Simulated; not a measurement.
# Structure of Ca₄Sb₂O

Ca₄Sb₂O (space group I4/mmm, No. 139), with a = 4.641 Å and c = 16.124 Å. The picture shows the structure after relaxing cell and atoms with PBEsol.

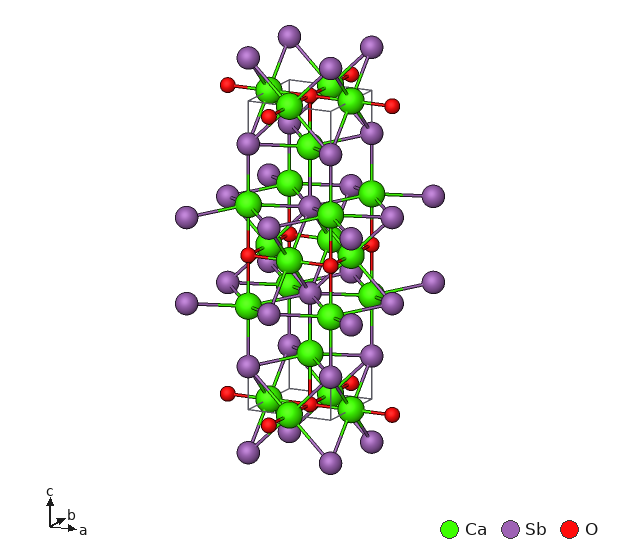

Atoms beyond the cell are drawn where they complete the neighbours of those inside.

Of the 8 Ca atoms in the cell, 4 have five Sb and one O neighbours, one at 2.66 Å and five at 3.16–3.31 Å, at the corners of a distorted octahedron. The other 4 have four Sb and two O neighbours, two at 2.32 Å and four at 3.23 Å, at the corners of a distorted octahedron. Each Sb is bound to nine Ca. Each O is bound to six Ca. The bonds link all atoms into one three-dimensional net.

With 2 formula units in a cell of 347.3 Å³ the density is 4.01 g/cm³. The structure is taken as given: this run doesn't tell whether it is the form that the compound takes at room conditions.

Run time: 23 s on 4 threads of Arm Neoverse V2, shared host (cell relaxation, PBEsol, Ca4Sb2O, 7 atoms, k-mesh 8×8×8, cutoff 420 eV).
